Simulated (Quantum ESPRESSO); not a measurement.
# TaS2 (P6_3/mmc): functionals and potentials for phonons, part 3 of 4

Aim: how far do the phonons of TaS2 (P6_3/mmc) hang on the functional and the potentials?

Quantum ESPRESSO 7.5; DFT LDA, scalar-relativistic, plane waves, PseudoDojo norm-conserving pseudopotentials.

So far. Step 5 (Linear response at Γ): The acoustic modes at Γ come out as far as 0.5 cm⁻¹ from zero, where they should vanish, a small numerical error. Step 6 (Modes with the sum rule): The rule moves no optical mode by more than 0.1 cm⁻¹.

## Step 8: Self-consistent run for the response, PBE, PseudoDojo NC

Level of this step: DFT PBE, scalar-relativistic, plane waves, PseudoDojo norm-conserving pseudopotentials (Quantum ESPRESSO).

scf.in

```
&CONTROL
  calculation = 'scf'
  prefix      = 'x'
  outdir      = './tmp'
  pseudo_dir  = './pseudo'
  tprnfor     = .true.
  tstress     = .true.
/
&SYSTEM
  ibrav       = 4
  celldm(1)   = 6.31166372
  celldm(3)   = 4.11234032
  nat         = 6
  ntyp        = 2
  ecutwfc     = 58.0
  occupations = 'smearing'
  smearing    = 'mv'
  degauss     = 0.02
/
&ELECTRONS
  conv_thr         = 1.0d-12
  mixing_beta      = 0.7
  electron_maxstep = 100
/
ATOMIC_SPECIES
 Ta    180.9479  Ta.upf
 S      32.0600  S.upf
ATOMIC_POSITIONS crystal
 Ta     0.000000000   0.000000000   0.250000000
 Ta     0.000000000   0.000000000   0.750000000
 S      0.333333333   0.666666667   0.136184972
 S      0.666666667   0.333333333   0.636184972
 S      0.333333333   0.666666667   0.363815028
 S      0.666666667   0.333333333   0.863815028
K_POINTS automatic
 12 12 4 0 0 0
```

Launch:

```bash
$ OMP_NUM_THREADS=1 mpirun -n 8 pw.x -nk 8 -in scf.in > scf.out
```

The program printed:

```text
[banners, grids, parts of the stress and lines that vanish by symmetry left out]
[banner, memory and clock lines left out]
Program PWSCF v.7.5

[...]
kinetic-energy cutoff     =      58.0000  Ry
     charge density cutoff     =     232.0000  Ry
     scf convergence threshold =      1.0E-12
[...]
Exchange-correlation= PBE
                           (   1   4   3   4   0   0   0)
[...]
24 Sym. Ops., with inversion, found (12 have fractional translation)
[...]
number of k points=    57  Marzari-Vanderbilt smearing, width (Ry)=  0.0200
[...]
c_bands:  1 eigenvalues not converged
     c_bands:  1 eigenvalues not converged
[...]
c_bands:  1 eigenvalues not converged
     c_bands:  4 eigenvalues not converged
     c_bands:  2 eigenvalues not converged
[...]
c_bands:  2 eigenvalues not converged
[...]
End of self-consistent calculation
[...]
the Fermi energy is     7.6878 ev
!    total energy              =    -348.91102280 Ry
[...]
convergence has been achieved in  18 iterations
[...]
atom    1 type  1   force =    -0.00000000   -0.00000000    0.00000000
     atom    2 type  1   force =     0.00000000    0.00000000    0.00000000
     atom    3 type  2   force =     0.00000000    0.00000000    0.00000675
     atom    4 type  2   force =     0.00000000    0.00000000    0.00000675
     atom    5 type  2   force =     0.00000000    0.00000000   -0.00000675
     atom    6 type  2   force =     0.00000000   -0.00000000   -0.00000675
     Total force =     0.000013     Total SCF correction =     0.000001
[...]
total   stress  (Ry/bohr**3)                   (kbar)     P=        0.17
[...]
XML data file, charge density, pseudopotentials, collected wavefunctions
```

Wall time 43 s (8 MPI ranks of Arm Neoverse V2, shared host).

## Step 9: Linear response at Γ, PBE, PseudoDojo NC

It starts from a fresh copy of the ground state of step 8.

ph.in

```
phonons
&INPUTPH
  prefix       = 'x'
  outdir       = './tmp'
  fildyn       = 'g.dyn'
  tr2_ph       = 1.0d-18
  alpha_mix(1) = 0.4
  nmix_ph      = 8
/
0.000000000000 0.000000000000 0.000000000000
```

Launch:

```bash
$ OMP_NUM_THREADS=1 mpirun -n 8 ph.x -nk 8 -in ph.in > ph.out
```

The program printed:

```text
[banners, grids, parts of the stress and lines that vanish by symmetry left out]
[banner, memory and clock lines left out]
Program PHONON v.7.5

[...]
Exchange-correlation= PBE
                           (   1   4   3   4   0   0   0)
[...]
kinetic-energy cut-off    =      58.0000  Ry
     charge density cut-off    =     232.0000  Ry
     convergence threshold     =      1.0E-18
[...]
Exchange-correlation= PBE
                           (   1   4   3   4   0   0   0)
[...]
q = (   0.0000000   0.0000000   0.0000000 )
     25 Sym.Ops. (with q -> -q+G )
     G cutoff =  234.1078  (  53549 G-vectors)     FFT grid: ( 32, 32,128)
     number of k points=    57  Marzari-Vanderbilt smearing, width (Ry)=  0.0200
[...]
Mode symmetry, D_6h(6/mmm) point group:
[...]
Representation #   1 mode #   1
[...]
End of self-consistent calculation
     Convergence has been achieved
     Representation #   2 mode #   2
[...]
freq (   11) =       8.142017 [THz] =     271.588466 [cm-1]
     freq (   12) =       8.142017 [THz] =     271.588466 [cm-1]
     freq (   13) =       8.151385 [THz] =     271.900953 [cm-1]
     freq (   14) =       8.151385 [THz] =     271.900953 [cm-1]
     freq (   15) =      10.501577 [THz] =     350.294900 [cm-1]
     freq (   16) =      10.766374 [THz] =     359.127569 [cm-1]
     freq (   17) =      11.472952 [THz] =     382.696472 [cm-1]
     freq (   18) =      11.512538 [THz] =     384.016926 [cm-1]
[...]
Mode symmetry, D_6h(6/mmm) point group:
     freq (   1-   2) =         -0.8  [cm-1]   --> E_1u            I
     freq (   3-   3) =         -0.3  [cm-1]   --> A_2u            I
     freq (   4-   5) =          5.9  [cm-1]   --> E_2g            R
     freq (   6-   6) =         12.5  [cm-1]   --> B_1g
     freq (   7-   8) =        215.9  [cm-1]   --> E_1g            R
     freq (   9-  10) =        216.8  [cm-1]   --> E_2u
     freq (  11-  12) =        271.6  [cm-1]   --> E_2g            R
     freq (  13-  14) =        271.9  [cm-1]   --> E_1u            I
     freq (  15-  15) =        350.3  [cm-1]   --> A_2u            I
     freq (  16-  16) =        359.1  [cm-1]   --> B_1g
     freq (  17-  17) =        382.7  [cm-1]   --> B_2u
     freq (  18-  18) =        384.0  [cm-1]   --> A_1g            R
```

The job ended after 18 min (8 MPI ranks).

Numbers from this step:

```
largest acoustic frequency at the zone centre before the sum rule : -0.78 cm⁻¹
highest optical zone-centre mode (no LO-TO term)                  : 384.0 cm⁻¹
lowest optical zone-centre mode                                   : 5.89 cm⁻¹
```

The acoustic modes at Γ come out as far as 0.8 cm⁻¹ from zero, where they should vanish, a small numerical error.

## Step 10: Modes with the sum rule, PBE, PseudoDojo NC

dynmat.in

```
&INPUT
  fildyn = 'g.dyn'
  asr    = 'crystal'
  fileig = 'dynmat.eig'
/
```

Launch:

```bash
$ dynmat.x -in dynmat.in > dynmat.out
```

The program printed:

```text
[banners, grids, parts of the stress and lines that vanish by symmetry left out]
[banner, memory and clock lines left out]
Program DYNMAT v.7.5

     Reading Dynamical Matrix from file g.dyn
     ...Force constants read
     ...epsilon and Z* not read (not found on file)
     Acoustic Sum Rule: || Z*(ASR) - Z*(orig)|| =    0.000000E+00
     Acoustic Sum Rule: ||dyn(ASR) - dyn(orig)||=    1.497652E-05
     A direction for q was not specified:TO-LO splitting will be absent

     Polarizability (A^3 units)
     multiply by 1.000000 for Clausius-Mossotti correction
         0.000000    0.000000    0.000000
         0.000000    0.000000    0.000000
         0.000000    0.000000    0.000000

     IR activities are in (D/A)^2/amu units

# mode   [cm-1]    [THz]      IR
    1     -0.00   -0.0000    0.0000
    2     -0.00   -0.0000    0.0000
[...]
17    382.70   11.4730    0.0000
   18    384.02   11.5125    0.0000

[end of the log left out, with the tail of the file of modes that dynmat.x writes under the same name]
```

It took 0.47 s on 1 thread.

Unit eigenvectors of the mass-weighted matrix after the sum rule; no LO-TO term. The modes at Γ (shares of kinetic energy by element, %):

| mode | frequency (cm⁻¹) | Ta % | S % |
| --- | --- | --- | --- |
| 1 | 0.0 | 74 | 26 |
| 2 | 0.0 | 74 | 26 |
| 3 | 0.0 | 74 | 26 |
| 4 | 5.9 | 74 | 26 |
| 5 | 5.9 | 74 | 26 |
| 6 | 12.5 | 74 | 26 |
| 7 | 215.9 | 0 | 100 |
| 8 | 215.9 | 0 | 100 |
| 9 | 216.8 | 0 | 100 |
| 10 | 216.8 | 0 | 100 |
| 11 | 271.6 | 26 | 74 |
| 12 | 271.6 | 26 | 74 |
| 13 | 271.9 | 26 | 74 |
| 14 | 271.9 | 26 | 74 |
| 15 | 350.3 | 26 | 74 |
| 16 | 359.1 | 26 | 74 |
| 17 | 382.7 | 0 | 100 |
| 18 | 384.0 | 0 | 100 |

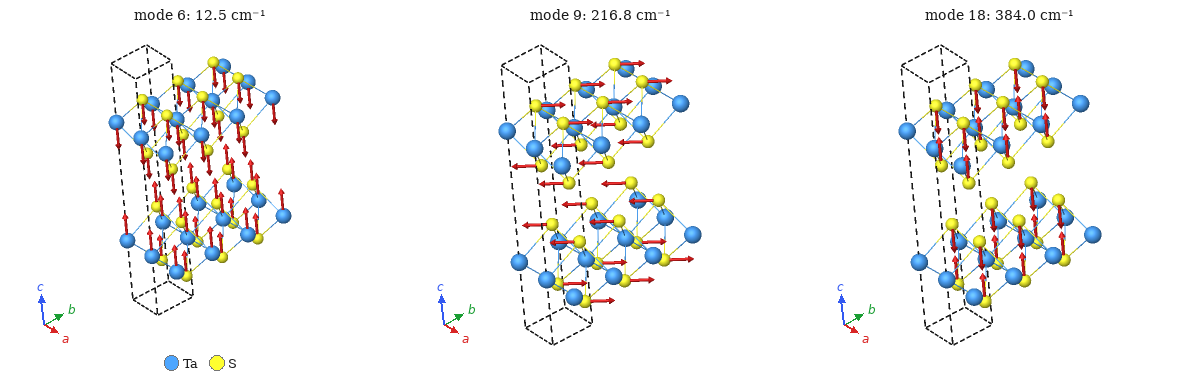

Displacement patterns of modes 6, 9 and 18 at Γ; arrows are exaggerated. Bonds to atoms that aren't drawn are left out. 2×3×1 cells are drawn. Some periodic images of atoms are drawn too.

With PBE and PseudoDojo NC the highest optical mode lies at 384 cm⁻¹, -3.8 % from the first level, in a cell 24.3 % larger.

(Continued in part 4 of 4.)

[Host names and launcher messages were left out of these logs when they were recorded.]

[Logs are printed without paths, hosts, clocks, repeated set-up lines and the standing remarks that a program may print on its own settings, such as how far it seeks lower states.]

[Hosts, paths, dates, database ids (printed as entryN), source tags and the programs' standing remarks are cut or masked in the printed files.]
